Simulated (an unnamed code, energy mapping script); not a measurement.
**TiClO: exchange couplings from total energies**

Aim: the exchange couplings of TiClO from the energies of a few collinear orders, and the ordering temperature that they give.

Calculated with the unnamed code; PBE with U = -1.5 eV on Ti d, ortho-atomic projectors; plane waves, U on orthogonalised atomic orbitals unless named otherwise, collinear spin, no spin–orbit coupling.

The database entry behind the starting cell differs from later determinations by our own check (old inner coordinates), so it need not match the best structure at ambient conditions.

## (1) Starting point

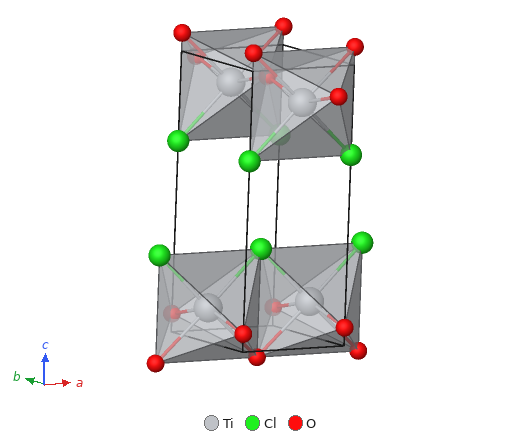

The starting structure, seen from a free direction (titanium light grey, chlorine green, oxygen red). Some periodic images of atoms are drawn too.

A negative U is typed here on purpose; it favours fractional filling, the reverse of what U is for.

## (2) Run 1 (parallel; cell A, 6 atoms)

Each cell gets its own parallel run on the same mesh, so that most of the mesh error cancels in the differences.

Contents of input.yaml:

```yaml
crystal:
  lattice:
    - [3.38, 0.0, 0.0]
    - [0.0, 3.79, 0.0]
    - [0.0, 0.0, 8.03]
  atoms:
    - { symbol: Ti, position: [0.0, 0.5, 0.122], spin: 1.0 }
    - { symbol: Ti, position: [0.5, 0.0, 0.878], spin: 1.0 }
    - { symbol: Cl, position: [0.5, 0.5, 0.32] }
    - { symbol: Cl, position: [0.0, 0.0, 0.68] }
    - { symbol: O, position: [0.5, 0.5, 0.935] }
    - { symbol: O, position: [0.0, 0.0, 0.065] }
magnetization:
  spin_polarized: true
kpoints:
  mp_grid: { grid: [8, 7, 4] }
hamiltonian:
  xc: pbe
  hubbard:
    sites: [{ species: Ti, l: d, u_eff: -1.5 }]
    projectors: ortho-atomic
scf:
  occupations: { method: fermi_dirac, width: 0.05 }
  max_iter: 60
output:
  eigenvalues: true
```

Launch:

```bash
$ dft run input.yaml --threads 4 --pin off --max-ram 14336MiB --backend cpu --events-out ev --progress --plain --runs-dir out
```

Numbers of over 12 decimals in the logs are rounded to 6 here.

The log of the run:

```text
Engine: dft, aarch64-unknown-linux-gnu
Pseudopotentials: kind: paw
Pseudopotential: Ti, paw, valence charge 12, recommended cutoff 420 eV (normal), Ti.paw
Pseudopotential: Cl, paw, valence charge 7, recommended cutoff 420 eV (normal), Cl.paw
Pseudopotential: O, paw, valence charge 6, recommended cutoff 420 eV (normal), O.paw
Functional definition: PBE
  parameter kappa = 0.804
  parameter beta = 0.066725
  exchange = pbe_x(kappa = kappa, mu = beta*pi^2/3)
  correlation = pbe_c(beta = beta)
Crystal: 6 atoms, lattice volume = 102.866 Å³
Basis set: ecut = 420 eV, 2029 PW (Γ)
Bands: 32, of which v1, the nominal top of the filled ones, is band 25 counted from 1 (24 counted from 0)
Symmetry: 8 space group operations
Space group: Pmmn (ITA 59), of the structure as read, at distance tolerance 4.7e-5 Å
Magnetic group: BNS 59.405 (UNI 503), of the structure as read, at distance tolerance 4.7e-5 Å
k-points: 60 of 224
Non-local potential: Ti, projectors of the file, l = 0: 3, l = 1: 2, l = 2: 3, l = 3: 1
Non-local potential: Cl, projectors of the file, l = 0: 2, l = 1: 2, l = 2: 2
Non-local potential: O, projectors of the file, l = 0: 2, l = 1: 2, l = 2: 1
PAW form: soft (Blöchl's): semilocal exchange-correlation on the pseudo side does not see the compensation charge
PAW one-centre angular grid: Ti, 590 points (default); XC on 64 Gauss nodes
PAW one-centre angular grid: Cl, 110 points (default); XC on 64 Gauss nodes
PAW one-centre angular grid: O, 110 points (default); XC on 64 Gauss nodes
Initial density: superposition of atomic densities (chi_scale 0.1, normalization cell, long waves kept (reshape's long-wave potential 0.46 eV rms))
Starting moments: Σ|m| = 2 μB on 2 of 6 sites
Initial wavefunctions: pseudopotential atomic-orbital guess
Functional: x = pbe(κ = 0.804, μ = 0.219515), c = pbe(β = 0.066725)
SCF iter   1: F=—  HF=-8312.981478 eV  |F-HF|=—  |Δ(HF+E_count)|=         —  Δρ=9.43e-2 (↑9.07e-2 ↓9.43e-2)  dr2=1.12e2  dr2_m=6.41e-2  M=1.714 μB ∫|m|=2.020 μB  β_m=0.30  ethr=3.10e-3  ⟨swp⟩=6.7  Hψ=16930  notcnv=0
preconditioner: auto → Kerker (q_TF=auto, 2.419 Å⁻¹)  [metal: Δε(μ)=0.009 eV  Ē_g=7.663 eV  σ=0.050 eV  W_gap=0.05  n_scr=22 (ndim 8)  ℏωp=21.3 eV  f_vac=0.078  D(μ)=7.49/eV (n_scr^D=74)]
spin=Collinear: Kerker preconditioning applied to the charge; magnetization (m = ρ↑ − ρ↓) channel mixes plain (no charge-response kernel on spin).
SCF iter   2: F=—  HF=-8306.118695 eV  |F-HF|=—  |Δ(HF+E_count)|=    6.86e0  Δρ=3.38e-2 (↑3.38e-2 ↓2.53e-2)  dr2=7.74e0  dr2_m=3.18e-1  M=1.185 μB ∫|m|=1.222 μB  β_m=0.30  ethr=3.10e-3  ⟨swp⟩=3.1  Hψ=9439  notcnv=0
SCF iter   3: F=—  HF=-8305.542002 eV  |F-HF|=—  |Δ(HF+E_count)|=   5.77e-1  Δρ=2.09e-2 (↑2.09e-2 ↓1.91e-2)  dr2=5.06e0  dr2_m=1.65e-1  M=1.159 μB ∫|m|=1.193 μB  β_m=0.30  ethr=3.10e-3  ⟨swp⟩=2.2  Hψ=5771  notcnv=0
SCF iter   4: F=—  HF=-8304.876099 eV  |F-HF|=—  |Δ(HF+E_count)|=   6.66e-1  Δρ=1.63e-2 (↑1.22e-2 ↓1.63e-2)  dr2=1.95e0  dr2_m=9.83e-2  M=1.083 μB ∫|m|=1.114 μB  β_m=0.30  ethr=3.10e-3  ⟨swp⟩=2.1  Hψ=6419  notcnv=0
SCF iter   5: F=—  HF=-8304.437246 eV  |F-HF|=—  |Δ(HF+E_count)|=   4.39e-1  Δρ=1.27e-2 (↑1.27e-2 ↓1.10e-2)  dr2=3.97e-1  dr2_m=8.32e-2  M=0.956 μB ∫|m|=0.985 μB  β_m=0.30  ethr=3.10e-3  ⟨swp⟩=2.1  Hψ=6440  notcnv=0
SCF iter   6: F=—  HF=-8304.387151 eV  |F-HF|=—  |Δ(HF+E_count)|=   5.01e-2  Δρ=9.57e-3 (↑9.57e-3 ↓9.47e-3)  dr2=2.01e-1  dr2_m=5.25e-2  M=0.905 μB ∫|m|=0.932 μB  β_m=0.30  ethr=7.94e-4  ⟨swp⟩=1.7  Hψ=4346  notcnv=0
SCF iter   7: F=—  HF=-8304.400871 eV  |F-HF|=—  |Δ(HF+E_count)|=   1.37e-2  Δρ=6.59e-3 (↑6.59e-3 ↓6.53e-3)  dr2=4.33e-2  dr2_m=3.49e-2  M=0.854 μB ∫|m|=0.880 μB  β_m=0.30  ethr=4.03e-4  ⟨swp⟩=2.2  Hψ=6565  notcnv=0  defer=1
Mixer restart at iter 7: flushing history
spin-set hold released at iteration 7 (site moments contracting): the magnetisation degrees of freedom join the quasi-Newton model from the next iteration; the mixer history was flushed
SCF iter   8: F=—  HF=-8304.408105 eV  |F-HF|=—  |Δ(HF+E_count)|=   7.23e-3  Δρ=5.25e-3 (↑5.25e-3 ↓5.23e-3)  dr2=3.24e-2  dr2_m=2.25e-2  M=0.821 μB ∫|m|=0.846 μB  β_m=0.61  ethr=8.65e-5  ⟨swp⟩=1.9  Hψ=4969  notcnv=0
SCF iter   9: F=—  HF=-8304.428571 eV  |F-HF|=—  |Δ(HF+E_count)|=   2.05e-2  Δρ=1.87e-3 (↑1.80e-3 ↓1.87e-3)  dr2=8.60e-3  dr2_m=2.65e-3  M=0.651 μB ∫|m|=0.669 μB  β_m=0.70  ethr=6.48e-5  ⟨swp⟩=2.2  Hψ=6300  notcnv=0
[...]
SCF iter  16: F=—  HF=-8304.433788 eV  |F-HF|=—  |Δ(HF+E_count)|=   4.93e-5  Δρ=1.31e-4 (↑1.30e-4 ↓1.31e-4)  dr2=8.01e-6  dr2_m=1.54e-5  M=0.110 μB ∫|m|=0.112 μB  β_m=0.89  ethr=1.57e-7  ⟨swp⟩=2.0  Hψ=6854  notcnv=0
SCF iter  17: F=—  HF=-8304.433835 eV  |F-HF|=—  |Δ(HF+E_count)|=   4.78e-5  Δρ=7.09e-5 (↑6.97e-5 ↓7.09e-5)  dr2=3.07e-6  dr2_m=4.14e-6  M=0.057 μB ∫|m|=0.058 μB  β_m=0.95  ethr=1.60e-8  ⟨swp⟩=3.0  Hψ=8447  notcnv=0
SCF iter  18: F=—  HF=-8304.433854 eV  |F-HF|=—  |Δ(HF+E_count)|=   1.89e-5  Δρ=1.96e-5 (↑1.70e-5 ↓1.96e-5)  dr2=1.03e-6  dr2_m=5.87e-8  M=-0.001 μB ∫|m|=0.001 μB  β_m=0.97  ethr=6.14e-9  ⟨swp⟩=3.0  Hψ=8793  notcnv=0
SCF iter  19: F=—  HF=-8304.433854 eV  |F-HF|=—  |Δ(HF+E_count)|=   9.38e-8  Δρ=9.97e-6 (↑9.97e-6 ↓9.31e-6)  dr2=2.57e-7  dr2_m=1.37e-8  M=-0.003 μB ∫|m|=0.003 μB  β_m=0.94  ethr=2.06e-9  ⟨swp⟩=2.2  Hψ=6153  notcnv=0
SCF iter  20: F=—  HF=-8304.433855 eV  |F-HF|=—  |Δ(HF+E_count)|=   1.26e-7  Δρ=5.62e-6 (↑5.62e-6 ↓4.80e-6)  dr2=1.66e-7  dr2_m=9.17e-10  M=-0.001 μB ∫|m|=0.001 μB  β_m=0.91  ethr=2.00e-10  ⟨swp⟩=4.2  Hψ=12062  notcnv=0
iter 21 did not close the SCF: its close was put off for a magnetic moment that had not settled (scf_convergence_deferred on its scf_iter line)
SCF iter  21: F=-8304.433855 eV  HF=-8304.433855 eV  |F-HF|=1.42e-8  |Δ(HF+E_count)|=   2.48e-8  Δρ=2.73e-6 (↑2.73e-6 ↓1.79e-6)  dr2=4.40e-8  dr2_m=1.56e-9  M=0.001 μB ∫|m|=0.001 μB  β_m=0.91  ethr=2.00e-10  ⟨swp⟩=1.0  Hψ=9850  notcnv=0
iter 22 did not close the SCF: its close was put off for a magnetic moment that had not settled (scf_convergence_deferred on its scf_iter line)
SCF iter  22: F=-8304.433855 eV  HF=-8304.433855 eV  |F-HF|=2.57e-9  |Δ(HF+E_count)|=   1.21e-8  Δρ=1.16e-6 (↑1.14e-6 ↓1.16e-6)  dr2=4.80e-9  dr2_m=1.66e-10  M=0.000 μB ∫|m|=0.000 μB  β_m=0.79  ethr=8.80e-11  ⟨swp⟩=1.0  Hψ=9818  notcnv=0
SCF iter  23: F=-8304.433855 eV  HF=-8304.433855 eV  |F-HF|=7.28e-12  |Δ(HF+E_count)|=  4.31e-10  Δρ=3.28e-7 (↑2.59e-7 ↓3.28e-7)  dr2=3.57e-10  dr2_m=8.99e-12  M=-0.000 μB ∫|m|=0.000 μB  ethr=9.61e-12  ⟨swp⟩=1.0  Hψ=10905  notcnv=0
SCF 1 converged in 23 iterations: F = -8304.433855 eV  dr2 = 3.57e-10
  greatest PAW one-centre occupation: 0.999 electrons in one spin orbital (limit 2), on the Ti atom at site 1 (counted from 0), in its partial waves of l = 0
WARN: the starting moments were not kept: the SCF closed with an absolute magnetisation of 5.6e-5 μB, where they sum to 2 μB in size (2 sites). That is at most 0.1 of that sum. Measured as dr2_m measures the in/out step, that magnetisation stands 7.9e-10 eV from none, at or under the dr2_threshold of 1.0e-7 eV: it is no larger than a step whose dr2_m would equal this threshold. The system may hold no moment; this SCF [...]
SCF converged after 23 iterations
Magnetization: -0.0001 μB (25.0000 up, 25.0000 down)
Absolute magnetization: 0.0001 μB (∫|ρ↑−ρ↓|, with the PAW one-centre terms)
Spin contamination: 0.0000 ħ² per cell (⟨S²⟩ above its minimum at these occupations)
Per-site moments (μB) at R_I (Å): [(-1.7412952599984136e-5, 0.804166), (-1.7412952599890373e-5, 0.804166), (-4.132409716486986e-7, 0.957143), (-4.1324097156743424e-7, 0.957143), (-7.268604555271962e-7, 0.804166), (-7.268604553901746e-7, 0.804166)]
Free energy (F): -8304.433855 eV
Harris-Foulkes:  -8304.433855 eV  (|F-HF|=7.28e-12)
Internal energy: -8304.372801 eV  (E = F + TS)
E sigma→0 (E₀):  -8304.403328 eV
Entropy (-TS):   -0.061054 eV (-10.176 meV/atom)
Fermi energy:    8.157566 eV
--- Per-component energies (eV) ---
  E_band       = -520.927374
  E_kinetic    = 1219.513984
  E_local      = -5450.179094  (includes V_loc(G=0)·N_el)
  E_nonlocal   = 167.942760
  E_hartree    = 2313.159027
  E_xc         = -557.813521
  E_vxc        = -677.707653  (∫ρ·V_xc dr)
  E_hubbard    = -2.839018  (on-site DFT+U / exact-exchange correction)
  E_vhub       = -1.763111  (the Hubbard potential's part of the band-sum identity)
  E_paw        = -3729.055762  (= ΣΔE_a)
  E_vpaw       = -405.058491  (= ΣTr[D̂ρ^β])
  E_aug_tail   = 0.005382  (compensation charges beyond the density's cutoff)
  E_ewald      = -2265.106559
  E_smearing   = -0.061054  (= −TS)
  E_closure    = -0.000000  (closes the sum)
  Σ components = -8304.433855   (vs F -8304.433855, Δ=0.00e0)
--- Band table (eV; the first three rows and the last of 120) ---
  k-point 0 ↑: bands = [... 21 lower, 3.8632, 3.9748, 4.3726, 7.6511, 7.7453, 8.0869, 8.5904, 9.3234, ... 3 higher]
  k-point 1 ↑: bands = [... 21 lower, 3.7886, 3.8535, 4.3550, 7.6612, 7.7455, 8.0799, 8.5902, 9.2970, ... 3 higher]
  k-point 2 ↑: bands = [... 21 lower, 3.7205, 3.8401, 4.3365, 7.6745, 7.7457, 8.0698, 8.5899, 9.2748, ... 3 higher]
  k-point 59 ↓: bands = [... 21 lower, 2.8764, 3.6713, 3.6713, 8.3121, 8.3121, 8.9234, 8.9234, 9.2540, ... 3 higher]
Occupation matrices written to <dir>
```

Elapsed: 12 s, on 4 threads of Arm Neoverse V2, shared host; peak memory 0.66 GiB.

Reading the cycles: dr2 is the Hartree energy of the density residual (eV), the measure of convergence; HF is the Harris–Foulkes estimate of the energy, which meets the free energy F at convergence.

The run ends non-magnetic, not as typed: a moment turned or collapsed in the SCF or in the program's search for a lower state.

## (3) Order 2: parallel, cell B of 12 atoms

A new cell needs its own zero of energy.

input.yaml, the sections that differ from step 2:

```yaml
crystal:
  lattice:
    - [0.0, 3.79, 0.0]
    - [6.76, 0.0, 0.0]
    - [-3.38, 0.0, -8.03]
  atoms:
    - { symbol: Ti, position: [0.5, 0.939, 0.878], spin: 1.0 }
    - { symbol: Ti, position: [0.5, 0.439, 0.878], spin: 1.0 }
    - { symbol: Ti, position: [0.0, 0.811, 0.122], spin: 1.0 }
    - { symbol: Ti, position: [0.0, 0.311, 0.122], spin: 1.0 }
    - { symbol: Cl, position: [0.5, 0.09, 0.68] }
    - { symbol: Cl, position: [0.5, 0.59, 0.68] }
    - { symbol: Cl, position: [0.0, 0.66, 0.32] }
    - { symbol: Cl, position: [0.0, 0.16, 0.32] }
    - { symbol: O, position: [0.5, 0.7825, 0.065] }
    - { symbol: O, position: [0.5, 0.2825, 0.065] }
    - { symbol: O, position: [0.0, 0.9675, 0.935] }
    - { symbol: O, position: [0.0, 0.4675, 0.935] }
kpoints:
  mp_grid: { grid: [7, 4, 4] }
# magnetization, hamiltonian, scf, output: as in step 2
```

The log of the run:

```text
[...]
Crystal: 12 atoms, lattice volume = 205.732 Å³
Basis set: ecut = 420 eV, 4021 PW (Γ)
Bands: 64, of which v1, the nominal top of the filled ones, is band 50 counted from 1 (49 counted from 0)
Symmetry: 16 space group operations
[...]
k-points: 28 of 112
[...]
Starting moments: Σ|m| = 4 μB on 4 of 12 sites
[...]
SCF iter   1: F=—  HF=-16625.940316 eV  |F-HF|=—  |Δ(HF+E_count)|=         —  Δρ=9.42e-2 (↑9.06e-2 ↓9.42e-2)  dr2=2.24e2  dr2_m=1.28e-1  M=3.429 μB ∫|m|=4.038 μB  β_m=0.30  ethr=3.10e-3  ⟨swp⟩=6.1  Hψ=13800  notcnv=0
[...]
SCF iter  22: F=-16608.867643 eV  HF=-16608.867643 eV  |F-HF|=2.21e-8  |Δ(HF+E_count)|=   2.64e-8  Δρ=1.35e-6 (↑1.35e-6 ↓1.27e-6)  dr2=2.84e-8  dr2_m=9.16e-11  M=-0.000 μB ∫|m|=0.000 μB  ethr=1.00e-10  ⟨swp⟩=3.3  Hψ=7267  notcnv=0
SCF 1 converged in 22 iterations: F = -16608.867643 eV  dr2 = 2.84e-8
[...]
SCF converged after 22 iterations
Magnetization: -0.0003 μB (49.9998 up, 50.0002 down)
Absolute magnetization: 0.0004 μB (∫|ρ↑−ρ↓|, with the PAW one-centre terms)
[...]
Per-site moments (μB) at R_I (Å): [(-5.338220488958688e-5, 0.804166), (-5.338220488958689e-5, 0.804166), (-5.338220488960927e-5, 0.804166), (-5.338220488960927e-5, 0.804166), (-8.882387948967366e-7, 0.957143), (-8.882387948967369e-7, 0.957143), (-8.882387949516842e-7, 0.957143), (-8.882387949516838e-7, 0.957143), (-1.9375653392788784e-6, 0.804166), (-1.937565339278882e-6, 0.804166), (-1.937565339228109e-6, 0.804166), (-1.9375653392281102e-6, 0.804166)]
Free energy (F): -16608.867643 eV
[...]
Internal energy: -16608.745543 eV  (E = F + TS)
E sigma→0 (E₀):  -16608.806593 eV
Entropy (-TS):   -0.122100 eV (-10.175 meV/atom)
Fermi energy:    8.157625 eV
[...]
--- Band table (eV; the first three rows and the last of 56) ---
  k-point 0 ↑: bands = [... 46 lower, 3.9748, 4.3726, 7.6511, 7.7454, 8.0870, 8.2191, 8.2191, 8.5905, ... 10 higher]
  k-point 1 ↑: bands = [... 46 lower, 3.9011, 4.3550, 7.6613, 7.7456, 8.0800, 8.2135, 8.2135, 8.5902, ... 10 higher]
  k-point 2 ↑: bands = [... 46 lower, 3.9004, 4.3366, 7.6745, 7.7458, 8.0699, 8.2081, 8.2081, 8.5900, ... 10 higher]
  k-point 27 ↓: bands = [... 46 lower, 3.6849, 3.7925, 8.2008, 8.2115, 8.3055, 8.3195, 8.8255, 8.8369, ... 10 higher]
Occupation matrices written to <dir>
```

It took 26 s on 4 threads; peak memory 1.1 GiB; 1.7 min of CPU time.

The run ends non-magnetic, not as typed: a moment turned or collapsed in the SCF or in the program's search for a lower state.

## (4) Run 3 (parallel; cell C, 12 atoms)

The parallel order again, as the reference for this cell.

This run holds the same structure in another cell (a 3.790 → 3.380 Å, b 6.760 → 7.580 Å, c 8.712 → 8.879 Å, α 112.8 → 115.3°).

input.yaml, the sections that differ from step 3:

```yaml
crystal:
  lattice:
    - [-3.38, 0.0, 0.0]
    - [0.0, -7.58, 0.0]
    - [0.0, 3.79, 8.03]
  atoms:
    - { symbol: Ti, position: [0.0, 0.311, 0.122], spin: 1.0 }
    - { symbol: Ti, position: [0.0, 0.811, 0.122], spin: 1.0 }
    - { symbol: Ti, position: [0.5, 0.939, 0.878], spin: 1.0 }
    - { symbol: Ti, position: [0.5, 0.439, 0.878], spin: 1.0 }
    - { symbol: Cl, position: [0.5, 0.41, 0.32] }
    - { symbol: Cl, position: [0.5, 0.91, 0.32] }
    - { symbol: Cl, position: [0.0, 0.84, 0.68] }
    - { symbol: Cl, position: [0.0, 0.34, 0.68] }
    - { symbol: O, position: [0.5, 0.7175, 0.935] }
    - { symbol: O, position: [0.5, 0.2175, 0.935] }
    - { symbol: O, position: [0.0, 0.5325, 0.065] }
    - { symbol: O, position: [0.0, 0.0325, 0.065] }
kpoints:
  mp_grid: { grid: [8, 4, 4] }
# magnetization, hamiltonian, scf, output: as in step 3
```

The log of the run:

```text
[...]
Crystal: 12 atoms, lattice volume = 205.732 Å³
Basis set: ecut = 420 eV, 4017 PW (Γ)
Bands: 64, of which v1, the nominal top of the filled ones, is band 50 counted from 1 (49 counted from 0)
[... 1 set-up line as in the run before ...]
[...]
k-points: 35 of 128
[...]
Starting moments: Σ|m| = 4 μB on 4 of 12 sites
[...]
k-point 0 ↑: bands = [... 46 lower, 4.1375, 4.3719, 7.6498, 7.7197, 7.7197, 7.7469, 8.0852, 8.5921, ... 10 higher]
  k-point 1 ↑: bands = [... 46 lower, 3.9632, 4.3543, 7.6599, 7.7184, 7.7184, 7.7471, 8.0782, 8.5918, ... 10 higher]
  k-point 2 ↑: bands = [... 46 lower, 3.8400, 4.3359, 7.6731, 7.7169, 7.7169, 7.7473, 8.0682, 8.5915, ... 10 higher]
  k-point 34 ↓: bands = [... 46 lower, 4.0122, 4.0122, 8.2038, 8.2038, 8.2106, 8.2106, 8.7278, 8.7278, ... 10 higher]
Occupation matrices written to <dir>
[key lines of the parts left out:]
SCF converged after 23 iterations
Magnetization: 0.0000 μB (50.0000 up, 50.0000 down)
Free energy (F): -16608.878944 eV
Fermi energy:    8.155631 eV
```

It took 36 s on 4 threads; peak memory 1.3 GiB.

The run ends non-magnetic, not as typed: a moment turned or collapsed in the SCF or in the program's search for a lower state.

## (5) Mapping onto a Heisenberg model

Each energy difference is a sum of couplings weighted by the pairs that the order reverses. A few near shells are fitted to the differences by least squares. Energies are those extrapolated to zero occupation width, not the free energies F.

The orders side by side; each is measured from the parallel order in the same cell and on the same mesh:

```tsv
order	atoms	energy (meV a magnetic atom)	moments (μB)	moments kept as typed
parallel in cell A (typed; ended non-magnetic)	6	-	0.00	no
parallel in cell B (typed; ended non-magnetic)	12	-	0.00	no
parallel in cell C (typed; ended non-magnetic)	12	-	0.00	no
```

No pair of orders in one cell converged with its signs kept, so no coupling can be fitted.

## (6) Results

```json
{
  "couplings": "not obtained"
}
```

In words: Only parallel starts were run, since none kept its moments as typed; they end non-magnetic. The fault in the inputs: a negative U.

[Logs and program files are shortened in this print: banners, set-up blocks, solver, clock and traceback lines can be left out without a mark of their own.]

[Logs are printed without paths, hosts, clocks, repeated set-up lines and the standing remarks that a program may print on its own settings, such as how far it seeks lower states.]

[Hosts, paths, dates, database ids (printed as entryN), source tags and the programs' standing remarks are cut or masked in the printed files.]

[Where a cell is said to come from a database of computed structures, the database is the Materials Project.]
